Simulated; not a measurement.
# Geometry relaxation, with input and output: LaCl (part 1 of 2)

- system: LaCl (R-3m, 4 atoms in the cell)
- method: DFT, r2SCAN, plane waves, PAW, spin-polarised

The structure derives from an entry of the Crystallography Open Database.

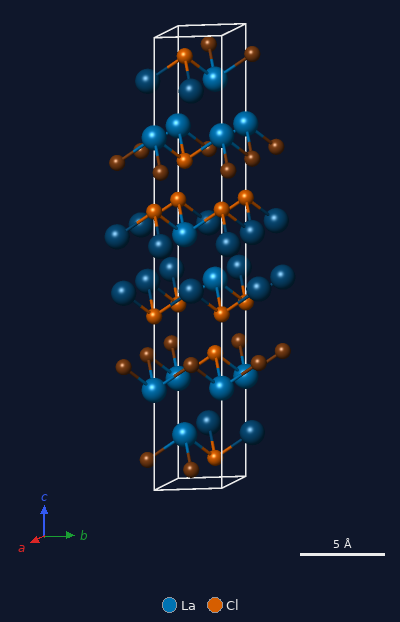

**Figure 1.** The structure as given in the input (ball-and-stick view of the cell 3 times as large as that of the calculation, set on its symmetry axes, seen slightly off an axis; neighbours outside the cell are drawn fainter). An atom can appear more than once, as a periodic image. Near neighbours in the periodic cell (some may lie outside the picture): La has 3 Cl at 2.92 Å; Cl has 3 La at 2.92 Å.

Key numbers

```csv
quantity,value
outcome,converged
space group (tolerance 0.01 Å),R-3m (166)
electrons treated,36
free energy,−14703.5714 eV
Fermi energy,7.889 eV
gap on the k-point mesh,none (metallic)
net moment of the cell,−1.83 μB
integrated absolute moment,1.85 μB
pressure,0.00 GPa
final volume,137.68 Å³
largest force (length of the vector) at the end,0.001 eV/Å
final cell,"a = 9.847 Å, b = 9.847 Å, c = 9.847 Å, α = 23.90°, β = 23.90°, γ = 23.90°"
hardware,"8 threads of Arm Neoverse V2, 24 GiB of memory available, shared host"
wall time,4 min (CPU time 30 min)
peak memory,1.4 GiB
```

Remarks

Settings chosen away from the usual ones: magnetization set to {"spin_polarized": true}. Warnings of the run: some starting moments were not kept.

Input
```yaml
crystal:
  lattice:
    - [2.05811585, 1.18825374, 9.22923031]
    - [-2.05811585, 1.18825374, 9.22923031]
    - [0.0, -2.37650748, 9.22923031]
  atoms:
    - { symbol: La, position: [0.22101, 0.22101, 0.22101], spin: -0.5 }
    - { symbol: La, position: [0.77899, 0.77899, 0.77899], spin: 2.0 }
    - { symbol: Cl, position: [0.3843, 0.3843, 0.3843], spin: -2.0 }
    - { symbol: Cl, position: [0.6157, 0.6157, 0.6157], spin: -4.0 }
basis:
  ecutwfc: 500
kpoints:
  mp_grid: { grid: [9, 9, 9] }
hamiltonian:
  xc: r2scan
scf:
  occupations: { method: gaussian, width: 0.05 }
output:
  forces: true
  eigenvalues: true
  stress: true
relax:
  adjacent_minimum: "off"
  f_tol: 0.005
  max_steps: 80
  cell: { stress_tol: 0.05 }
magnetization:
  spin_polarized: true
```

Run as:
```bash
dft run input.yaml --threads 8 --pin off --max-ram 14336MiB --backend cpu --events-out ev --progress --plain --runs-dir out
```

Log
```
Warning: where an SCF of this run starts from atoms to list the orders of its open shells, La (site 1, from 0) starts with 0.13 μB on its 4f shell and 0.87 μB on its 5d shell, in the place of the 2.00 μB that the deck gives it: its open shells can hold no more by Hund's first rule. To start from spheres of the given moment, type scf.initial_density.shell_occupations: []
Warning: where an SCF of this run starts from atoms to list the orders of its open shells, Cl (site 2, from 0) starts with -1.00 μB on its 3p shell, in the place of the -2.00 μB that the deck gives it: its open shells can hold no more by Hund's first rule. To start from spheres of the given moment, type scf.initial_density.shell_occupations: []
Warning: where an SCF of this run starts from atoms to list the orders of its open shells, Cl (site 3, from 0) starts with -1.00 μB on its 3p shell, in the place of the -4.00 μB that the deck gives it: its open shells can hold no more by Hund's first rule. To start from spheres of the given moment, type scf.initial_density.shell_occupations: []
basis.fft_grid_basis auto: the FFT boxes are laid along the combinations [[1, 0, -1], [0, 1, -1], [0, 0, 1]] of the cell's own vectors, 4.116, 4.116 and 9.530 Å long. The dense box has 32×32×72 points. Along the cell's own vectors, as sized, it would have 72×72×72, 5.06 times as many. Of the 6 symmetry operations that the crystal satisfies within crystal.symmetry.tolerance (time reversal apart; of a slab, those that keep its plane) the dense box along the cell's own vectors carries 6, and the one as laid loses 4 of those. basis.fft_grid_basis: typed keeps the cell's own vectors: state it where this run's energies or levels are differenced outside the engine with another run's, or held beside a run that keeps those vectors.
Engine: dft, aarch64-unknown-linux-gnu
Pseudopotentials: kind: paw
Pseudopotential: La, paw, valence charge 11, recommended cutoff 500 eV (meta_gga), La.paw
Pseudopotential: Cl, paw, valence charge 7, recommended cutoff 500 eV (meta_gga), Cl.paw
Functional definition: r2SCAN
  parameter k0 = 0.174
  parameter k1 = 0.065
  parameter a1 = 4.9479
  exchange = r2scan_x(k0 = k0, k1 = k1, a1 = a1)
  correlation = r2scan_c
Crystal: 4 atoms, lattice volume = 135.424 Å³
Basis set: ecut = 500 eV, 3453 PW (Γ), FFT grids on a1−a3, a2−a3, a3, exchange–correlation on 128×128×288 points (64 copies of the dense FFT grid, shifted against one another)
Bands: 27, of which v1, the nominal top of the filled ones, is band 18 counted from 1 (17 counted from 0)
Symmetry: 6 space group operations
Space group: R3m (ITA 160), of the structure as read, at distance tolerance 5.1e-5 Å
Magnetic group: BNS 160.65 (UNI 1295), of the structure as read, at distance tolerance 5.1e-5 Å
k-points: 85 of 729 (time reversal used)
Non-local potential: La, projectors of the file, l = 0: 3, l = 1: 2, l = 2: 2, l = 3: 3
Non-local potential: Cl, projectors of the file, l = 0: 2, l = 1: 2, l = 2: 2
PAW form: soft (Blöchl's): semilocal exchange-correlation on the pseudo side does not see the compensation charge
PAW frozen core: La, regenerated for the run's functional (the file was generated under x = pbe(κ = 0.804, μ = 0.2195149727645171), c = pbe(β = 0.06672455060314922))
PAW frozen core: Cl, regenerated for the run's functional (the file was generated under x = pbe(κ = 0.804, μ = 0.2195149727645171), c = pbe(β = 0.06672455060314922))
PAW one-centre angular grid: La, 974 points (default); XC on 160 Gauss nodes
PAW one-centre angular grid: Cl, 302 points (default); XC on 160 Gauss nodes
Initial density: superposition of atomic densities (chi_scale 0.1, normalization cell, long waves 39 % of neutral atoms (reshape's long-wave potential 1.39 eV rms, cloud 3.09 Å wide))
Starting moments: Σ|m| = 8.5 μB on 4 of 4 sites
Initial wavefunctions: pseudopotential atomic-orbital guess
Functional: x = r2scan, c = r2scan; τ floored in thin density (d = 2e-4 eV/Å³)
SCF iter   1: F=—  HF=-14703.141943 eV  |F-HF|=—  |Δ(HF+E_count)|=         —  Δρ=8.24e-2 (↑7.00e-2 ↓8.24e-2)  dr2=1.95e2  dr2_τ=4.55e-1  dr2_m=1.29e-1  M=-1.409 μB ∫|m|=1.886 μB  β_m=1.00  ethr=3.10e-3  ⟨swp⟩=6.7  Hψ=22043  notcnv=0
Mixer restart at iter 1: flushing history
preconditioner: auto → Kerker (q_TF=auto, 2.188 Å⁻¹)  [metal: Δε(μ)=0.002 eV  Ē_g=4.732 eV  σ=0.050 eV  W_gap=0.02  n_scr=30 (ndim 8)  ℏωp=14.3 eV  f_vac=0.016  D(μ)=5.38/eV (n_scr^D=42)]
spin=Collinear: Kerker preconditioning applied to the charge; magnetization (m = ρ↑ − ρ↓) channel mixes plain (no charge-response kernel on spin).
SCF iter   2: F=—  HF=-14708.360084 eV  |F-HF|=—  |Δ(HF+E_count)|=    5.22e0  Δρ=3.35e-2 (↑2.47e-2 ↓3.35e-2)  dr2=4.89e1  dr2_τ=2.11e-1  dr2_m=4.60e-2  M=-1.332 μB ∫|m|=1.535 μB  β_m=1.00  ethr=3.10e-3  ⟨swp⟩=6.3  Hψ=15239  notcnv=0  defer=720  κ⁻¹=1.0e0(r=1)
SCF iter   3: F=—  HF=-14704.475137 eV  |F-HF|=—  |Δ(HF+E_count)|=    3.88e0  Δρ=1.73e-2 (↑1.46e-2 ↓1.73e-2)  dr2=1.97e1  dr2_τ=1.10e-1  dr2_m=1.53e-2  M=-1.707 μB ∫|m|=1.778 μB  β_m=0.35  ethr=3.10e-3  ⟨swp⟩=4.6  Hψ=11718  notcnv=0  defer=695  κ⁻¹=4.0e-2(r=2)
SCF iter   4: F=—  HF=-14702.843599 eV  |F-HF|=—  |Δ(HF+E_count)|=    1.63e0  Δρ=1.45e-2 (↑1.41e-2 ↓1.45e-2)  dr2=5.88e0  dr2_τ=8.46e-2  dr2_m=3.05e-2  M=-1.975 μB ∫|m|=2.058 μB  β_m=1.00  ethr=3.10e-3  ⟨swp⟩=5.5  Hψ=12404  notcnv=0  defer=596  κ⁻¹=8.2e-3(r=3)
SCF iter   5: F=—  HF=-14703.389575 eV  |F-HF|=—  |Δ(HF+E_count)|=   5.46e-1  Δρ=1.26e-2 (↑1.20e-2 ↓1.26e-2)  dr2=1.94e0  dr2_τ=1.27e-2  dr2_m=6.87e-3  M=-1.984 μB ∫|m|=2.067 μB  β_m=0.71  ethr=3.10e-3  ⟨swp⟩=6.3  Hψ=12117  notcnv=0  defer=515  κ⁻¹=3.4e-3(r=4)
SCF iter   6: F=—  HF=-14703.079318 eV  |F-HF|=—  |Δ(HF+E_count)|=   3.10e-1  Δρ=8.30e-3 (↑8.30e-3 ↓7.31e-3)  dr2=4.01e-1  dr2_τ=1.72e-3  dr2_m=1.50e-2  M=-1.827 μB ∫|m|=1.919 μB  β_m=1.00  ethr=3.10e-3  ⟨swp⟩=5.7  Hψ=11748  notcnv=0  defer=479  κ⁻¹=9.0e-4(r=5)
SCF iter   7: F=—  HF=-14703.380358 eV  |F-HF|=—  |Δ(HF+E_count)|=         —  Δρ=4.30e-3 (↑4.30e-3 ↓4.23e-3)  dr2=1.92e-1  dr2_τ=7.60e-4  dr2_m=1.03e-3  M=-1.827 μB ∫|m|=1.864 μB  β_m=1.00  ethr=1.11e-3  ⟨swp⟩=6.0  Hψ=9777  notcnv=0  defer=509
Mixer restart at iter 7: flushing history
SCF iter   8: F=—  HF=-14703.464380 eV  |F-HF|=—  |Δ(HF+E_count)|=   8.40e-2  Δρ=3.40e-3 (↑3.40e-3 ↓3.28e-3)  dr2=1.54e-1  dr2_τ=4.73e-4  dr2_m=8.98e-5  M=-1.827 μB ∫|m|=1.860 μB  β_m=1.00  ethr=5.34e-4  ⟨swp⟩=2.9  Hψ=6529  notcnv=0  defer=460  κ⁻¹=1.0e0(r=1)
SCF iter   9: F=—  HF=-14703.557377 eV  |F-HF|=—  |Δ(HF+E_count)|=   9.30e-2  Δρ=1.41e-3 (↑1.41e-3 ↓1.30e-3)  dr2=7.78e-2  dr2_τ=4.32e-5  dr2_m=1.75e-4  M=-1.827 μB ∫|m|=1.856 μB  β_m=1.00  ethr=4.28e-4  ⟨swp⟩=5.1  Hψ=8565  notcnv=0  defer=477  κ⁻¹=1.7e-2(r=2)
SCF iter  10: F=—  HF=-14703.556996 eV  |F-HF|=—  |Δ(HF+E_count)|=   3.80e-4  Δρ=9.66e-4 (↑8.92e-4 ↓9.66e-4)  dr2=4.30e-2  dr2_τ=2.06e-5  dr2_m=5.15e-5  M=-1.827 μB ∫|m|=1.859 μB  β_m=1.00  ethr=2.16e-4  ⟨swp⟩=2.3  Hψ=5936  notcnv=0  defer=461  κ⁻¹=1.1e-2(r=3)
SCF iter  11: F=—  HF=-14703.556079 eV  |F-HF|=—  |Δ(HF+E_count)|=   9.17e-4  Δρ=8.12e-4 (↑8.12e-4 ↓6.55e-4)  dr2=4.95e-3  dr2_τ=2.80e-5  dr2_m=2.92e-4  M=-1.827 μB ∫|m|=1.862 μB  β_m=1.00  ethr=1.19e-4  ⟨swp⟩=3.5  Hψ=7765  notcnv=0  defer=466  κ⁻¹=7.6e-3(r=4)
SCF iter  12: F=—  HF=-14703.555737 eV  |F-HF|=—  |Δ(HF+E_count)|=   3.42e-4  Δρ=4.88e-4 (↑4.88e-4 ↓4.32e-4)  dr2=1.91e-3  dr2_τ=7.38e-6  dr2_m=1.70e-5  M=-1.827 μB ∫|m|=1.858 μB  β_m=1.00  ethr=1.38e-5  ⟨swp⟩=2.2  Hψ=7586  notcnv=0  defer=457  κ⁻¹=2.3e-3(r=5)
SCF iter  13: F=—  HF=-14703.556732 eV  |F-HF|=—  |Δ(HF+E_count)|=   9.95e-4  Δρ=2.88e-4 (↑2.51e-4 ↓2.88e-4)  dr2=4.27e-4  dr2_τ=4.24e-6  dr2_m=1.77e-5  M=-1.827 μB ∫|m|=1.855 μB  β_m=1.00  ethr=5.29e-6  ⟨swp⟩=3.8  Hψ=9569  notcnv=0  defer=463  κ⁻¹=1.1e-3(r=6)
SCF iter  14: F=—  HF=-14703.557441 eV  |F-HF|=—  |Δ(HF+E_count)|=   7.10e-4  Δρ=1.29e-4 (↑1.29e-4 ↓1.23e-4)  dr2=8.40e-5  dr2_τ=7.77e-7  dr2_m=1.34e-6  M=-1.827 μB ∫|m|=1.856 μB  β_m=1.00  ethr=1.19e-6  ⟨swp⟩=2.6  Hψ=8352  notcnv=0  defer=453  κ⁻¹=2.4e-4(r=7)
SCF iter  15: F=—  HF=-14703.557507 eV  |F-HF|=—  |Δ(HF+E_count)|=   6.57e-5  Δρ=8.24e-5 (↑7.60e-5 ↓8.24e-5)  dr2=3.46e-5  dr2_τ=2.25e-7  dr2_m=3.70e-7  M=-1.827 μB ∫|m|=1.856 μB  β_m=1.00  ethr=2.33e-7  ⟨swp⟩=2.0  Hψ=6728  notcnv=0  defer=452  κ⁻¹=8.4e-5(r=8)
SCF iter  16: F=—  HF=-14703.557558 eV  |F-HF|=—  |Δ(HF+E_count)|=   5.10e-5  Δρ=3.12e-5 (↑3.12e-5 ↓2.92e-5)  dr2=6.01e-6  dr2_τ=3.11e-8  dr2_m=1.93e-7  M=-1.827 μB ∫|m|=1.856 μB  β_m=1.00  ethr=9.60e-8  ⟨swp⟩=2.2  Hψ=7310  notcnv=0  defer=452  κ⁻¹=1.5e-5(r=8)
SCF iter  17: F=—  HF=-14703.557566 eV  |F-HF|=—  |Δ(HF+E_count)|=   8.24e-6  Δρ=1.86e-5 (↑1.84e-5 ↓1.86e-5)  dr2=1.95e-6  dr2_τ=1.07e-8  dr2_m=1.72e-8  M=-1.827 μB ∫|m|=1.856 μB  β_m=1.00  ethr=1.67e-8  ⟨swp⟩=2.5  Hψ=7631  notcnv=0  defer=452  κ⁻¹=1.3e-5(r=8)
SCF iter  18: F=—  HF=-14703.557568 eV  |F-HF|=—  |Δ(HF+E_count)|=   1.71e-6  Δρ=8.59e-6 (↑7.22e-6 ↓8.59e-6)  dr2=2.75e-7  dr2_τ=2.19e-9  dr2_m=2.55e-8  M=-1.827 μB ∫|m|=1.856 μB  β_m=1.00  ethr=5.43e-9  ⟨swp⟩=2.1  Hψ=7103  notcnv=0  defer=452  κ⁻¹=3.4e-6(r=8)
SCF iter  19: F=—  HF=-14703.557568 eV  |F-HF|=—  |Δ(HF+E_count)|=   4.55e-7  Δρ=4.14e-6 (↑3.89e-6 ↓4.14e-6)  dr2=8.34e-8  dr2_τ=8.04e-10  dr2_m=1.74e-9  M=-1.827 μB ∫|m|=1.856 μB  β_m=1.00  ethr=7.64e-10  ⟨swp⟩=2.1  Hψ=7415  notcnv=0  defer=452  κ⁻¹=7.5e-6(r=8)
SCF iter  20: F=-14703.557569 eV  HF=-14703.557569 eV  |F-HF|=2.42e-8  |Δ(HF+E_count)|=   8.67e-8  Δρ=2.65e-6 (↑2.48e-6 ↓2.65e-6)  dr2=4.32e-8  dr2_τ=2.60e-10  dr2_m=2.92e-10  M=-1.827 μB ∫|m|=1.856 μB  ethr=2.32e-10  ⟨swp⟩=15.5  Hψ=38591  notcnv=0
SCF 1 converged in 20 iterations: F = -14703.557569 eV  dr2 = 4.32e-8
  greatest PAW one-centre occupation: 0.967 electrons in one spin orbital (limit 2), on the La atom at site 0 (counted from 0), in its partial waves of l = 0
relax step   1: F+E_penalty+E_count = -14703.55756859 eV  Δ(F+E_penalty+E_count) = +0.000e0 eV  max|allowed force component| = 1.394e-1 eV/Å  Δτ_max = 0.0000 Å  P = -0.067 GPa  Ω = 135.424 Å³  (20 SCF iters, dr2 threshold 1.00e-7 eV, accepted)
Crystal: 4 atoms, lattice volume = 130.596 Å³
Basis set: ecut = 500 eV, 3315 PW (Γ), FFT grids on a1−a3, a2−a3, a3, exchange–correlation on 128×128×288 points (64 copies of the dense FFT grid, shifted against one another)
Initial density: handed on by an earlier stage of this run
Starting moments: Σ|m| = 8.5 μB on 4 of 4 sites; this step starts from the density that it was given
Initial wavefunctions: those handed on with the density
iter 1 solved again at ethr=1.64e-3 eV; its pass at ethr=3.10e-3 eV (dr2=5.89e-1 eV) is discarded
SCF iter   1: F=—  HF=-14702.987749 eV  |F-HF|=—  |Δ(HF+E_count)|=         —  Δρ=1.42e-2 (↑1.01e-2 ↓1.42e-2)  dr2=6.05e-1  dr2_τ=1.37e-1  dr2_m=1.31e-1  M=-1.827 μB ∫|m|=2.053 μB  β_m=1.00  ethr=1.64e-3  ⟨swp⟩=2.0  Hψ=41731  notcnv=0
preconditioner: auto → Resta (q_TF=auto, 2.201 Å⁻¹)  ε∞=3.4  [insulator: Δε(μ)=0.072 eV  Ē_g=11.958 eV  σ=0.050 eV  W_gap=0.68  n_scr=30 (ndim 8)  ℏωp=18.4 eV  f_vac=0.066  D(μ)=0.65/eV (n_scr^D=2)  ε∞_Penn≈3.4]
spin=Collinear: Resta preconditioning applied to the charge; magnetization (m = ρ↑ − ρ↓) channel mixes plain (no charge-response kernel on spin).
SCF iter   2: F=—  HF=-14703.348117 eV  |F-HF|=—  |Δ(HF+E_count)|=   3.60e-1  Δρ=5.70e-3 (↑4.09e-3 ↓5.70e-3)  dr2=2.02e-1  dr2_τ=1.52e-3  dr2_m=7.02e-3  M=-1.829 μB ∫|m|=1.873 μB  β_m=1.00  ethr=1.64e-3  ⟨swp⟩=3.8  Hψ=10490  notcnv=0  defer=1  κ⁻¹=1.0e0(r=1)
SCF iter   3: F=—  HF=-14703.346428 eV  |F-HF|=—  |Δ(HF+E_count)|=   1.69e-3  Δρ=2.62e-3 (↑2.62e-3 ↓2.36e-3)  dr2=5.25e-2  dr2_τ=2.10e-4  dr2_m=1.60e-4  M=-1.832 μB ∫|m|=1.843 μB  β_m=1.00  ethr=5.62e-4  ⟨swp⟩=3.4  Hψ=8716  notcnv=0  defer=439  κ⁻¹=9.1e-2(r=2)
SCF iter   4: F=—  HF=-14703.338397 eV  |F-HF|=—  |Δ(HF+E_count)|=   8.03e-3  Δρ=1.17e-3 (↑1.17e-3 ↓1.07e-3)  dr2=4.09e-3  dr2_τ=4.65e-5  dr2_m=3.23e-4  M=-1.835 μB ∫|m|=1.846 μB  β_m=1.00  ethr=1.46e-4  ⟨swp⟩=3.8  Hψ=9317  notcnv=0  defer=648  κ⁻¹=1.0e-2(r=3)
SCF iter   5: F=—  HF=-14703.339792 eV  |F-HF|=—  |Δ(HF+E_count)|=   1.40e-3  Δρ=5.24e-4 (↑5.24e-4 ↓5.17e-4)  dr2=1.08e-3  dr2_τ=7.37e-6  dr2_m=7.18e-6  M=-1.834 μB ∫|m|=1.843 μB  β_m=1.00  ethr=1.13e-5  ⟨swp⟩=3.0  Hψ=9338  notcnv=0  defer=622  κ⁻¹=1.1e-3(r=4)
SCF iter   6: F=—  HF=-14703.340002 eV  |F-HF|=—  |Δ(HF+E_count)|=   2.10e-4  Δρ=2.00e-4 (↑2.00e-4 ↓1.74e-4)  dr2=1.57e-4  dr2_τ=1.06e-6  dr2_m=5.52e-6  M=-1.835 μB ∫|m|=1.843 μB  β_m=1.00  ethr=3.00e-6  ⟨swp⟩=3.0  Hψ=7526  notcnv=0  defer=631  κ⁻¹=1.9e-4(r=5)
SCF iter   7: F=—  HF=-14703.340084 eV  |F-HF|=—  |Δ(HF+E_count)|=   8.17e-5  Δρ=8.75e-5 (↑8.75e-5 ↓8.01e-5)  dr2=4.28e-5  dr2_τ=2.26e-7  dr2_m=2.60e-7  M=-1.835 μB ∫|m|=1.843 μB  β_m=1.00  ethr=4.36e-7  ⟨swp⟩=2.2  Hψ=6302  notcnv=0  defer=631  κ⁻¹=2.4e-5(r=6)
SCF iter   8: F=—  HF=-14703.340106 eV  |F-HF|=—  |Δ(HF+E_count)|=   2.18e-5  Δρ=3.93e-5 (↑3.51e-5 ↓3.93e-5)  dr2=7.66e-6  dr2_τ=4.90e-8  dr2_m=1.81e-7  M=-1.835 μB ∫|m|=1.843 μB  β_m=1.00  ethr=1.19e-7  ⟨swp⟩=2.2  Hψ=7116  notcnv=0  defer=631  κ⁻¹=3.3e-6(r=7)
SCF iter   9: F=—  HF=-14703.340110 eV  |F-HF|=—  |Δ(HF+E_count)|=   4.51e-6  Δρ=1.81e-5 (↑1.70e-5 ↓1.81e-5)  dr2=1.95e-6  dr2_τ=9.38e-9  dr2_m=1.30e-8  M=-1.835 μB ∫|m|=1.843 μB  β_m=1.00  ethr=2.13e-8  ⟨swp⟩=2.5  Hψ=6858  notcnv=0  defer=631  κ⁻¹=9.6e-7(r=8)
SCF iter  10: F=—  HF=-14703.340111 eV  |F-HF|=—  |Δ(HF+E_count)|=   1.01e-6  Δρ=6.17e-6 (↑6.05e-6 ↓6.17e-6)  dr2=1.57e-7  dr2_τ=1.59e-9  dr2_m=7.17e-9  M=-1.835 μB ∫|m|=1.843 μB  β_m=1.00  ethr=1.11e-9  ⟨swp⟩=12.7  Hψ=31946  notcnv=0  κ⁻¹=8.6e-7(r=8)
SCF iter  11: F=-14703.340112 eV  HF=-14703.340112 eV  |F-HF|=7.22e-8  |Δ(HF+E_count)|=   1.96e-7  Δρ=3.48e-6 (↑3.46e-6 ↓3.48e-6)  dr2=5.24e-8  dr2_τ=4.83e-10  dr2_m=6.50e-10  M=-1.835 μB ∫|m|=1.843 μB  ethr=4.35e-10  ⟨swp⟩=5.3  Hψ=16617  notcnv=0
the starting moments were not kept: 1 of 4 ended reversed and 1 kept their direction, counting a site from 0.1 of the cell's largest site moment. The largest reversed, site 1 (counted from 0, in the order of the report's site_moments_mub), started with +2.0 μB and closes at -2.9e-1 μB in its sphere.
SCF 2 converged in 11 iterations: F = -14703.340112 eV  dr2 = 5.24e-8
  greatest PAW one-centre occupation: 0.967 electrons in one spin orbital (limit 2), on the La atom at site 1 (counted from 0), in its partial waves of l = 0
relax step   2: F+E_penalty+E_count = -14703.34011175 eV  Δ(F+E_penalty+E_count) = +2.175e-1 eV  max|allowed force component| = 1.364e0 eV/Å  Δτ_max = 0.1933 Å  P = +1.466 GPa  Ω = 130.596 Å³  energy of the carried Pulay correction = +7.312e-4 eV  (11 SCF iters, dr2 threshold 4.00e-7 eV, rejected (line search))
[... from here on the SCF iterations and repeated set-up lines of each step are left out, up to the last step ...]
SCF 3 converged in 21 iterations: F = -14703.561602 eV  dr2 = 2.69e-11
relax step   3: F+E_penalty+E_count = -14703.56160226 eV  Δ(F+E_penalty+E_count) = -4.034e-3 eV  max|allowed force component| = 3.542e-2 eV/Å  Δτ_max = 0.0190 Å  P = +0.052 GPa  Ω = 135.024 Å³  energy of the carried Pulay correction = +5.896e-5 eV  (21 SCF iters, accepted)
SCF 4 converged in 7 iterations: F = -14703.563274 eV  dr2 = 7.24e-8
relax step   4: F+E_penalty+E_count = -14703.56327432 eV  Δ(F+E_penalty+E_count) = -1.672e-3 eV  max|allowed force component| = 2.558e-2 eV/Å  Δτ_max = 0.0120 Å  P = +0.115 GPa  Ω = 134.866 Å³  energy of the carried Pulay correction = +8.225e-5 eV  (7 SCF iters, dr2 threshold 4.00e-7 eV, accepted)
SCF 5 converged in 8 iterations: F = -14703.566479 eV  dr2 = 1.87e-8
```
